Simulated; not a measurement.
# Fe (P6_3/mmc, 2 atoms in the cell): vibrational entropy S against temperature, fitted and tested on a withheld row

This is not the structure that Fe takes at ambient pressure and room temperature (bcc); it is a model or a phase of other conditions.

System: Fe (P6_3/mmc, 2 atoms in the cell), 2 Fe in the cell. Cell as run: a = 2.429, b = 2.429, c = 3.840 Å, angles 90.0, 90.0, 120.0°, 2 atoms. From the study “Fe (P6_3/mmc, 2 atoms in the cell): phonons and vibrational spectra”.

Method: DFT PBEsol, scalar-relativistic, plane waves, PAW; PAW set soft_1. Settings shared by all rows: cutoff 420 eV, 24×24×12 k-mesh, 6×6×4 q-mesh, Methfessel-Paxton occupations, smearing width 0.2 eV, PAW set soft 1. This run has no spin polarisation, although Fe can carry a moment. The program's warnings: eigensolver not converged. The phonon runs are without spin polarisation, although Fe often carries a moment. A phonon run warned that its eigensolver left some bands unconverged in a pass. These are harmonic frequencies at zero temperature: anharmonic shifts, linewidths and thermal expansion are left out.

Harmonic thermodynamic functions per atom, from the density of states. Interpolated from a 6×6×4 q mesh.

The table, with one value held back:

| temperature (K) | vibrational entropy S (J/mol-atom/K) |
| --- | --- |
| 0 | 0.00 |
| 50 | 0.38 |
| 100 | 3.60 |
| 200 | 13.45 |
| 300 | 21.72 |
| 400 | 28.21 |
| 500 | 33.44 |
| 600 | ? |
| 700 | 41.54 |
| 800 | 44.80 |
| 900 | 47.69 |
| 1000 | 50.28 |

Choose a law, fit it, and give the withheld vibrational entropy S (temperature = 600 K).

**Law.** At high temperature the harmonic entropy is S = 3R [ln(T/θ₀) + 1] + b/T², with kθ₀ the geometric mean of ħω, so S − 3R ln T is a straight line in 1/T² (3R = 24.943 J/(mol K), T in K). Only rows from 300 K up are used. In symbols, S − 3R ln T = c0 + c1 (10⁴/T²), with vibrational entropy S in J/mol-atom/K.

**Fit.** Least squares on 7 rows: the means are 0.0388556 for 10⁴/T² and -121.596 for S − 3R ln T; the sums about the means are Sxx = 0.00819644 and Sxy = 0.119489. So c1 = Sxy/Sxx = 14.5782 and c0 = -121.596 − c1 × 0.0388556 = -122.163.

| temperature (K) | 10⁴/T² | S − 3R ln T | computed | fit | computed − fit |
| --- | --- | --- | --- | --- | --- |
| 300 | 0.11111 | -120.5517 | 21.72 | 21.729 | -0.009 |
| 400 | 0.0625 | -121.2375 | 28.21 | 28.196 | 0.014 |
| 500 | 0.04 | -121.5735 | 33.44 | 33.434 | 0.006 |
| 700 | 0.020408 | -121.8662 | 41.54 | 41.541 | -0.001 |
| 800 | 0.015625 | -121.9369 | 44.80 | 44.802 | -0.002 |
| 900 | 0.012346 | -121.9849 | 47.69 | 47.692 | -0.002 |
| 1000 | 0.01 | -122.0229 | 50.28 | 50.286 | -0.006 |

The intercept is 3R (1 − ln θ₀), so θ₀ = exp(1 − c0/3R) = 364 K, or 253 cm⁻¹.

**Prediction.** At temperature = 600 K, 10⁴/T² = 0.027778, the fit gives S − 3R ln T = -121.7580, so the law predicts 37.803 J/mol-atom/K. The computed value is 37.81 J/mol-atom/K, within one unit of its last digit of the prediction. The row lies between fitted rows, so this is an interpolation.

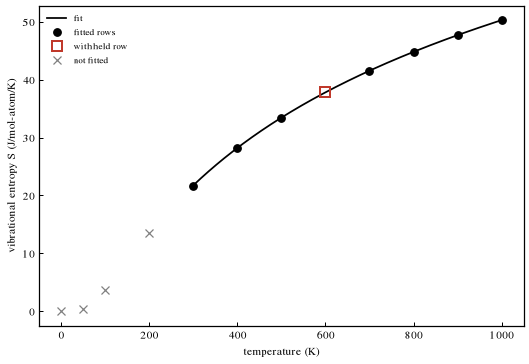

The rows, the fitted law and the withheld row.

Run time: 34 min on 4 threads of Arm Neoverse V2, shared host (DFPT phonons, PBEsol, Fe, 2 atoms, k-mesh 24×24×12, cutoff 420 eV, q-mesh 6×6×4).

[Hosts, paths, dates, database ids (printed as entryN), source tags and the programs' standing remarks are cut or masked in the printed files.]
